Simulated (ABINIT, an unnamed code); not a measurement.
**RbBr (Fm-3m): third-order response**

Wanted: vibrational spectra of RbBr (Fm-3m) from linear and non-linear response.

Program: ABINIT 10.8.3. Level of theory: DFT LDA, scalar-relativistic, plane waves, PseudoDojo norm-conserving pseudopotentials. Results are calculated unless marked as measured.

The database entry behind the starting cell differs from later determinations by our own check (about 0.5 % short), so it need not match the best structure at ambient conditions.

## 1. The structure

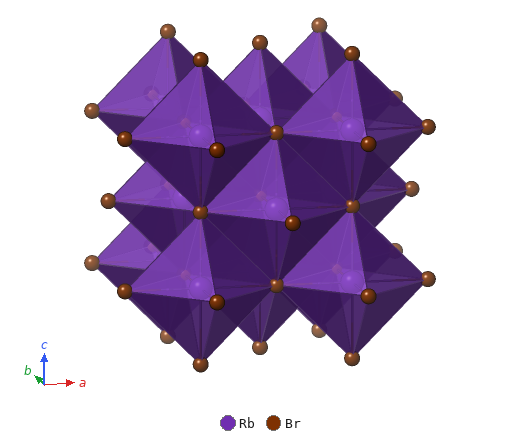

The cell as given, slightly off an axis (rubidium purple, bromine brown). This picture shows the conventional cell, with its axes. Some periodic images of atoms are drawn too.

As a file:

```cif
data_structure
_symmetry_space_group_name_H-M 'Fm-3m'
_symmetry_Int_Tables_number 225
_cell_length_a 6.6684
_cell_length_b 6.6684
_cell_length_c 6.6684
_cell_angle_alpha 90.000
_cell_angle_beta 90.000
_cell_angle_gamma 90.000
_cell_volume 296.52
loop_
_atom_site_label
_atom_site_type_symbol
_atom_site_symmetry_multiplicity
_atom_site_Wyckoff_symbol
_atom_site_fract_x
_atom_site_fract_y
_atom_site_fract_z
_atom_site_occupancy
Rb1 Rb 4 a 0.00000 0.00000 0.00000 1
Br1 Br 4 b 0.50000 0.00000 0.00000 1
```

## 2. Relaxing the cell and atoms

The harmonic expansion needs vanishing forces, and a free crystal bears no stress, so cell and atoms are brought to rest. Stress is more sensitive to the basis than forces are: the last 3 Ha under the cutoff are smoothed with ecutsm, and the cutoff is raised above that of the later runs.

The starting cell comes from a relaxation made beforehand in the unnamed code (LDA, PseudoDojo NC).

Contents of relax.abi:

```
# relaxation
ionmov 2
optcell 2
dilatmx 1.08
ntime 40
tolmxf 1.0d-05
tolvrs 1.0d-14
prtwf 0
prtden 0
chksymtnons 0

# basis, mesh and filling
ecut 24.0
ecutsm 3.0
ngkpt 6 6 6
nshiftk 1
shiftk 0.0 0.0 0.0
istwfk *1
occopt 1
nband 8
nstep 100
diemac 9.0
prtebands 0
prtgsr 0

# cell and atoms
acell 3*1.0 Angstrom
rprim 
    0.0 3.334183168 3.334183168
    3.334183168 0.0 3.334183168
    3.334183168 3.334183168 0.0
ntypat 2
znucl 37 35
natom 2
typat 1 2
xred 
    0.0 0.0 0.0
    0.5 0.5 0.5
pp_dirpath "./pseudo"
pseudos "Rb.upf, Br.upf"
```

Command:

```sh
> OMP_NUM_THREADS=1 mpirun -n 2 abinit relax.abi > relax.log
```

Numbers of over 12 decimals in the logs are rounded to 6 here.

relax.abo, the main output file:

```text
[banners, grids, parts of the stress and lines that vanish by symmetry left out]
- input  file    -> relax.abi
- output file    -> relax.abo
- root for input  files -> relaxi
[...]
Symmetries : space group Fm -3 m (#225); Bravais cF (face-center cubic)
[...]
mpw =        3582          nfft =       91125          nkpt =          16
[...]
== DATASET  1 ==================================================================
[...]
cutoff_energies: {ecut:  24.0, pawecutdg:  -1.0, }
[...]
ETOT  1  -43.002756711595    -4.300E+01 3.949E-02 7.572E+01
 ETOT  2  -43.019567256779    -1.681E-02 8.649E-07 3.974E+00
 ETOT  3  -43.020235241256    -6.680E-04 5.566E-06 2.360E-01
 ETOT  4  -43.020251991344    -1.675E-05 3.641E-07 9.405E-04
 ETOT  5  -43.020252036730    -4.539E-08 4.048E-10 1.750E-04
[...]
At SCF step   11       vres2   =  1.96E-16 < tolvrs=  1.00E-14 =>converged.
[...]
sigma(1 1)=  2.19616215E-07  sigma(3 2)=  0.00000000E+00
  sigma(2 2)=  2.19616215E-07  sigma(3 1)=  0.00000000E+00
  sigma(3 3)=  2.19616215E-07  sigma(2 1)=  0.00000000E+00
[...]
convergence: {deltae:  1.137E-12, res2:  1.958E-16, residm:  6.297E-20, diffor: null, }
etotal    :  -4.30202521E+01
[...]
ETOT  1  -43.020252052067    -4.302E+01 5.396E-14 6.141E-06
[...]
At SCF step    7       vres2   =  5.29E-15 < tolvrs=  1.00E-14 =>converged.
[...]
sigma(1 1)=  2.07259634E-07  sigma(3 2)=  0.00000000E+00
  sigma(2 2)=  2.07259634E-07  sigma(3 1)=  0.00000000E+00
  sigma(3 3)=  2.07259634E-07  sigma(2 1)=  0.00000000E+00
[...]
convergence: {deltae: -9.948E-13, res2:  5.286E-15, residm:  3.987E-19, diffor: null, }
etotal    :  -4.30202521E+01
[...]
ETOT  1  -43.020251908067    -4.302E+01 8.624E-11 1.726E-03
[...]
ETOT  7  -43.020252070056    -5.898E-13 1.126E-16 1.435E-12
 ETOT  8  -43.020252070055     1.826E-12 8.645E-19 7.337E-15
 At SCF step    8       vres2   =  7.34E-15 < tolvrs=  1.00E-14 =>converged.
[...]
sigma(1 1)= -6.82024602E-11  sigma(3 2)=  0.00000000E+00
  sigma(2 2)= -6.82024576E-11  sigma(3 1)=  0.00000000E+00
  sigma(3 3)= -6.82024576E-11  sigma(2 1)=  0.00000000E+00
[...]
convergence: {deltae:  1.826E-12, res2:  7.337E-15, residm:  8.645E-19, diffor: null, }
etotal    :  -4.30202521E+01
[...]
At Broyd/MD step   3, gradients are converged :
[...]
sigma(1 1)= -6.82024602E-11  sigma(3 2)=  0.00000000E+00
  sigma(2 2)= -6.82024576E-11  sigma(3 1)=  0.00000000E+00
  sigma(3 3)= -6.82024576E-11  sigma(2 1)=  0.00000000E+00
[...]
- sigma(1 1)= -2.00658566E-06  sigma(3 2)=  0.00000000E+00
- sigma(2 2)= -2.00658558E-06  sigma(3 1)=  0.00000000E+00
- sigma(3 3)= -2.00658558E-06  sigma(2 1)=  0.00000000E+00
[...]
fcart     -0.0000000000E+00 -0.0000000000E+00 -0.0000000000E+00
           strten     -6.8202460173E-11 -6.8202457570E-11 -6.8202457570E-11
================================================================================

[key lines of the parts left out:]
pressure_GPa:   2.0066E-06
Total energy (etotal) [Ha]= -4.30202520700546E+01
```

The job ended after 44 s (2 MPI ranks of Arm Neoverse N1, shared host; 86 s of CPU time).

Little changed from the start: no atom moved by 0.005 Å and no cell edge by 0.1 %.

Numbers from this step:

* volume per atom: 37.05 Å³
* pressure: 2.01e-6 GPa

## 3. Ground state

First-order wavefunctions inherit every error of the ground state, hence the very tight tolvrs. The mesh is shifted off Γ, since shifted meshes converge sums over the zone faster.

Contents of gs.abi:

```
# ground state
tolvrs 1.0d-16
prtden 1
prtwf 1

# basis, mesh and filling
ecut 18.0
ngkpt 4 4 4
nshiftk 4
shiftk 
    0.5 0.5 0.5
    0.5 0.0 0.0
    0.0 0.5 0.0
    0.0 0.0 0.5
istwfk *1
occopt 1
nband 8
nstep 100
diemac 9.0
prtebands 0
prtgsr 0

# cell and atoms
acell 3*1.0 Angstrom
rprim 
    0.0 3.333792872 3.333792872
    3.333792872 0.0 3.333792872
    3.333792872 3.333792872 0.0
ntypat 2
znucl 37 35
natom 2
typat 1 2
xred 
    0.0 0.0 0.0
    0.5 0.5 0.5
pp_dirpath "./pseudo"
pseudos "Rb.upf, Br.upf"
```

Command:

```sh
> OMP_NUM_THREADS=1 mpirun -n 2 abinit gs.abi > gs.log
```

gs.abo, the main output file:

```text
[banners, grids, parts of the stress and lines that vanish by symmetry left out]
- input  file    -> gs.abi
- output file    -> gs.abo
- root for input  files -> gsi
[...]
Symmetries : space group Fm -3 m (#225); Bravais cF (face-center cubic)
[...]
mpw =        1841          nfft =       46656          nkpt =          10
[...]
== DATASET  1 ==================================================================
[...]
cutoff_energies: {ecut:  18.0, pawecutdg:  -1.0, }
[...]
ETOT  1  -42.992104994911    -4.299E+01 6.802E-02 3.558E+01
 ETOT  2  -43.018226627400    -2.612E-02 1.944E-06 9.961E-01
 ETOT  3  -43.018548724246    -3.221E-04 2.740E-06 1.153E-01
 ETOT  4  -43.018567551667    -1.883E-05 3.258E-07 8.467E-04
 ETOT  5  -43.018567723023    -1.714E-07 1.523E-09 9.875E-05
[...]
ETOT 11  -43.018567746845     4.192E-13 2.115E-19 8.031E-16
 ETOT 12  -43.018567746844     1.222E-12 1.731E-21 1.616E-18
 At SCF step   12       vres2   =  1.62E-18 < tolvrs=  1.00E-16 =>converged.
[...]
sigma(1 1)=  2.94893645E-05  sigma(3 2)=  0.00000000E+00
  sigma(2 2)=  2.94893645E-05  sigma(3 1)=  0.00000000E+00
  sigma(3 3)=  2.94893645E-05  sigma(2 1)=  0.00000000E+00
[...]
convergence: {deltae:  1.222E-12, res2:  1.616E-18, residm:  1.731E-21, diffor: null, }
etotal    :  -4.30185677E+01
[...]
sigma(1 1)=  2.94893645E-05  sigma(3 2)=  0.00000000E+00
  sigma(2 2)=  2.94893645E-05  sigma(3 1)=  0.00000000E+00
  sigma(3 3)=  2.94893645E-05  sigma(2 1)=  0.00000000E+00
[...]
- sigma(1 1)=  8.67607057E-01  sigma(3 2)=  0.00000000E+00
- sigma(2 2)=  8.67607057E-01  sigma(3 1)=  0.00000000E+00
- sigma(3 3)=  8.67607057E-01  sigma(2 1)=  0.00000000E+00
[...]
fcart     -0.0000000000E+00 -0.0000000000E+00 -0.0000000000E+00
           strten      2.9489364484E-05  2.9489364484E-05  2.9489364484E-05
================================================================================

[key lines of the parts left out:]
pressure_GPa:  -8.6761E-01
```

It took 7.8 s on 2 MPI ranks.

This step gave:

```
pressure : -0.8676 GPa
```

The cell stands at -0.87 GPa: the relaxation ran with a smoothed and higher cutoff and on another k mesh.

## 4. Empty bands

Empty bands on the ground state's density check that the gap assumed so far is there in this cell.

Contents of gap.abi:

```
# empty bands on the ground state's density
iscf -2
getden_filepath "gso_DEN"
tolwfr 1.0d-12
nbdbuf 2
prtwf 0

# basis, mesh and filling
ecut 18.0
ngkpt 6 6 6
nshiftk 1
shiftk 0.0 0.0 0.0
istwfk *1
occopt 1
nband 12
nstep 100
diemac 9.0
prtebands 0
prtgsr 0

# cell and atoms
acell 3*1.0 Angstrom
rprim 
    0.0 3.333792872 3.333792872
    3.333792872 0.0 3.333792872
    3.333792872 3.333792872 0.0
ntypat 2
znucl 37 35
natom 2
typat 1 2
xred 
    0.0 0.0 0.0
    0.5 0.5 0.5
pp_dirpath "./pseudo"
pseudos "Rb.upf, Br.upf"
```

Command:

```sh
> OMP_NUM_THREADS=1 mpirun -n 2 abinit gap.abi > gap.log
```

gap.abo, the main output file:

```text
[banners, grids, parts of the stress and lines that vanish by symmetry left out]
- input  file    -> gap.abi
- output file    -> gap.abo
- root for input  files -> gapi
[...]
Symmetries : space group Fm -3 m (#225); Bravais cF (face-center cubic)
[...]
mpw =        1853          nfft =       46656          nkpt =          16
[...]
== DATASET  1 ==================================================================
[...]
cutoff_energies: {ecut:  18.0, pawecutdg:  -1.0, }
[...]
-outvars: echo values of variables after computation
            acell      1.8897261259E+00  1.8897261259E+00  1.8897261259E+00 Bohr
================================================================================
```

Run time: 8.9 s. Hardware: 2 MPI ranks; 18 s of CPU time.

Read from the output:

```yaml
gap_on_the_k_mesh: 4.158 eV
```

In this cell the gap on the mesh is 4.2 eV, direct, so fixed occupations hold.

## 5. Linear response at Γ

The derivative of the wavefunctions by k comes first, since the response to a field is built on it; then the field and the displacements that symmetry doesn't supply are solved at q = 0. By the 2n+1 theorem the first-order wavefunctions also give third derivatives: Raman tensors and the non-linear susceptibility.

It reads the wavefunctions written in step 3.

Contents of dfpt_gamma.abi:

```
ndtset 3

# common to the responses
getwfk_filepath "gso_WFK"
kptopt 2
nqpt 1
qpt 0.0 0.0 0.0
asr 0
chneut 0

# d/dk
rfelfd1 2
rfdir1 1 1 1
iscf1 -3
tolwfr1 1.0d-20

# displacements, field
rfphon2 1
rfatpol2 1 2
rfdir2 1 1 1
rfelfd2 3
getddk2 1
tolvrs2 1.0d-10
prepanl2 1
prtden2 1

# third order
optdriver3 5
getden_filepath3 "gso_DEN"
get1den3 2
get1wf3 2
getddk3 1
d3e_pert1_elfd3 1
d3e_pert1_phon3 1
d3e_pert1_atpol3 1 2
d3e_pert1_dir3 1 1 1
d3e_pert2_elfd3 1
d3e_pert2_dir3 1 1 1
d3e_pert3_elfd3 1
d3e_pert3_dir3 1 1 1
usepead3 1
tolvrs3 1.0d-10

# basis, mesh and filling
ecut 18.0
ngkpt 4 4 4
nshiftk 4
shiftk 
    0.5 0.5 0.5
    0.5 0.0 0.0
    0.0 0.5 0.0
    0.0 0.0 0.5
istwfk *1
occopt 1
nband 8
nstep 100
diemac 9.0
prtebands 0
prtgsr 0

# cell and atoms
acell 3*1.0 Angstrom
rprim 
    0.0 3.333792872 3.333792872
    3.333792872 0.0 3.333792872
    3.333792872 3.333792872 0.0
ntypat 2
znucl 37 35
natom 2
typat 1 2
xred 
    0.0 0.0 0.0
    0.5 0.5 0.5
pp_dirpath "./pseudo"
pseudos "Rb.upf, Br.upf"
```

Command:

```sh
> OMP_NUM_THREADS=1 mpirun -n 2 abinit dfpt_gamma.abi > dfpt_gamma.log
```

dfpt_gamma.abo, the main output file:

```text
[banners, grids, parts of the stress and lines that vanish by symmetry left out]
- input  file    -> dfpt_gamma.abi
- output file    -> dfpt_gamma.abo
- root for input  files -> dfpt_gammai
[...]
DATASET    1 : space group Fm -3 m (#225); Bravais cF (face-center cubic)
[...]
nfft =       46656          nkpt =         128
[...]
DATASET    2 : space group Fm -3 m (#225); Bravais cF (face-center cubic)
[...]
nfft =       46656          nkpt =         128
[...]
DATASET    3 : space group Fm -3 m (#225); Bravais cF (face-center cubic)
[...]
mpw =        1841          nfft =       46656          nkpt =         128
[...]
== DATASET  1 ==================================================================
[...]
cutoff_energies: {ecut:  18.0, pawecutdg:  -1.0, }
[...]
- 35.00000   7.00000  180309                  znucl, zion, pspdat
[...]
Perturbation : derivative vs k along direction   1
[...]
-ETOT  1  -12.322613027247     -1.232E+01 6.395E-02 0.000E+00
 ETOT  2  -12.338634424352     -1.602E-02 5.021E-04 0.000E+00
 ETOT  3  -12.338694469284     -6.004E-05 3.275E-06 0.000E+00
 ETOT  4  -12.338694778963     -3.097E-07 2.383E-08 0.000E+00
 ETOT  5  -12.338694780765     -1.801E-09 1.985E-10 0.000E+00
[...]
At SCF step   10   max residual=  9.88E-21 < tolwfr=  1.00E-20 =>converged.
[...]
Perturbation : derivative vs k along direction   2
[...]
-ETOT  1  -12.322613027063     -1.232E+01 6.395E-02 0.000E+00
[...]
At SCF step   10   max residual=  9.88E-21 < tolwfr=  1.00E-20 =>converged.
[...]
Perturbation : derivative vs k along direction   3
[...]
-ETOT  1  -12.322613026878     -1.232E+01 6.395E-02 0.000E+00
[...]
At SCF step   10   max residual=  9.88E-21 < tolwfr=  1.00E-20 =>converged.
[...]
1        1       1.5214306344    0.0000000000
     1        2       0.7607153172    0.0000000000
     1        3       0.7607153172    0.0000000000
     2        1       0.7607153172    0.0000000000
     2        2       1.5214306345    0.0000000000
     2        3       0.7607153172   -0.0000000000
     3        1       0.7607153172    0.0000000000
     3        2       0.7607153172   -0.0000000000
     3        3       1.5214306345    0.0000000000
[...]
== DATASET  2 ==================================================================
[...]
cutoff_energies: {ecut:  18.0, pawecutdg:  -1.0, }
[...]
Perturbation : displacement of atom   1   along direction   1
[...]
-ETOT  1   1.868230     -1.517E+03 4.435E+00 5.583E+01
[...]
At SCF step   10       vres2   =  6.13E-13 < tolvrs=  1.00E-10 =>converged.
[...]
Perturbation : displacement of atom   2   along direction   1
[...]
-ETOT  1   1.558339     -6.886E+02 1.427E+00 5.182E+02
[...]
At SCF step    9       vres2   =  1.00E-11 < tolvrs=  1.00E-10 =>converged.
[...]
Perturbation : homogeneous electric field along direction   1
[...]
-ETOT  1  -42.742551205652     -4.274E+01 8.380E-01 1.413E+04
[...]
At SCF step   10       vres2   =  1.58E-11 < tolvrs=  1.00E-10 =>converged.
[...]
Perturbation : homogeneous electric field along direction   2
[...]
-ETOT  1  -42.742551204999     -4.274E+01 8.380E-01 1.413E+04
[...]
At SCF step   10       vres2   =  1.58E-11 < tolvrs=  1.00E-10 =>converged.
[...]
Perturbation : homogeneous electric field along direction   3
[...]
-ETOT  1  -42.742551204347     -4.274E+01 8.380E-01 1.413E+04
[...]
ETOT  9  -51.320846512010     -9.599E-12 2.496E-14 6.525E-10
 ETOT 10  -51.320846512010     -1.776E-13 4.575E-16 1.584E-11
 At SCF step   10       vres2   =  1.58E-11 < tolvrs=  1.00E-10 =>converged.
[...]
Dielectric tensor, in cartesian coordinates,
[...]
1    4   1    4         2.7286823523        -0.0000000000
   1    4   2    4        -0.0000000000        -0.0000000000
   1    4   3    4        -0.0000000000        -0.0000000000
   2    4   1    4        -0.0000000000        -0.0000000000
   2    4   2    4         2.7286823523        -0.0000000000
   2    4   3    4        -0.0000000000        -0.0000000000
   3    4   1    4        -0.0000000000        -0.0000000000
   3    4   2    4        -0.0000000000        -0.0000000000
   3    4   3    4         2.7286823523        -0.0000000000
  Effective charges, in cartesian coordinates,
[...]
1    1   1    4         1.1422277496         0.0000000000
   2    1   1    4        -0.0000000000         0.0000000000
   3    1   1    4         0.0000000000         0.0000000000
   1    2   1    4        -1.1418120854         0.0000000000
   2    2   1    4        -0.0000000000         0.0000000000
[...]
Effective charges, in cartesian coordinates,
[...]
2    4   1    2         0.0000000000         0.0000000000
   3    4   1    2        -0.0000000000         0.0000000000
   1    4   2    2         0.0000000000         0.0000000000
   2    4   2    2        -1.1418121070         0.0000000000
   3    4   2    2         0.0000000000         0.0000000000
   1    4   3    2        -0.0000000000         0.0000000000
   2    4   3    2         0.0000000000         0.0000000000
   3    4   3    2        -1.1418121070         0.0000000000
  Phonon wavevector (reduced coordinates) :  0.00000  0.00000  0.00000
 Phonon energies in Hartree :
[...]
Phonon frequencies in cm-1    :
-  2.341340E-01  2.341342E-01  2.341348E-01  9.894487E+01  9.894487E+01
-  9.894487E+01
  Phonon at Gamma, with non-analyticity in the
[...]
Phonon energies in Hartree :
[...]
Phonon frequencies in cm-1    :
-  2.341340E-01  2.341342E-01  2.344212E-01  9.894487E+01  9.894487E+01
-  1.321941E+02
  Phonon at Gamma, with non-analyticity in the
[...]
Phonon energies in Hartree :
[...]
Phonon frequencies in cm-1    :
-  2.341340E-01  2.341348E-01  2.344206E-01  9.894487E+01  9.894487E+01
-  1.321941E+02
  Phonon at Gamma, with non-analyticity in the
[...]
Phonon energies in Hartree :
[...]
Phonon frequencies in cm-1    :
-  2.341342E-01  2.341348E-01  2.344204E-01  9.894487E+01  9.894487E+01
-  1.321941E+02
[...]
== DATASET  3 ==================================================================
[...]
cutoff_energies: {ecut:  18.0, pawecutdg:  -1.0, }
[...]
1          1       -0.000000000       -0.000000000       -0.000000000
[...]
1          2       -0.000000000       -0.000000000       -0.000000000
[...]
1          3       -0.000000000       -0.000000000       -0.000000000
[...]
2          1       -0.000000000       -0.000000000       -0.000000000
[...]
2          2       -0.000000000       -0.000000000       -0.000000000
[...]
2          3       -0.000000000       -0.000000000       -0.000000000
[...]
strten2     0.0000000000E+00  0.0000000000E+00  0.0000000000E+00
           strten3     0.0000000000E+00  0.0000000000E+00  0.0000000000E+00
================================================================================
```

Elapsed: 7.5 min, on 2 MPI ranks; 15 min of CPU time.

Numbers from this step:

- miss of the charge sum rule: 4.16e-4 e
- largest acoustic frequency at the zone centre before the sum rule: 0.23 cm⁻¹
- highest optical zone-centre mode (no LO-TO term): 98.94 cm⁻¹
- lowest optical zone-centre mode: 98.94 cm⁻¹
- mean high-frequency dielectric constant: 2.729
- largest Born charge in size (third of the trace): 1.142 e

Born charge (rows field, columns displacement), before the sum rule (e), principal values of the symmetric part by kind of site:

| atom | atoms with these values | low | middle | high | mean |
| --- | --- | --- | --- | --- | --- |
| Rb1 | 1 | 1.14 | 1.14 | 1.14 | 1.14 |
| Br2 | 1 | -1.14 | -1.14 | -1.14 | -1.14 |

In full for Br2:

```
-1.14  0.00  0.00
 0.00 -1.14  0.00
 0.00  0.00 -1.14
```

High-frequency dielectric tensor:

```
2.73 0.00 0.00
0.00 2.73 0.00
0.00 0.00 2.73
```

The acoustic modes at Γ come out as far as 0.2 cm⁻¹ from zero, where they should vanish, a small numerical error; the Born charges miss their sum rule by 4.2e-4 e, which is good.

(Part 1 of 2 ends here.)

[Host names and launcher messages were left out of these logs when they were recorded.]

[Logs are printed without paths, hosts, clocks, repeated set-up lines and the standing remarks that a program may print on its own settings, such as how far it seeks lower states.]

[Hosts, paths, dates, database ids (printed as entryN), source tags and the programs' standing remarks are cut or masked in the printed files.]
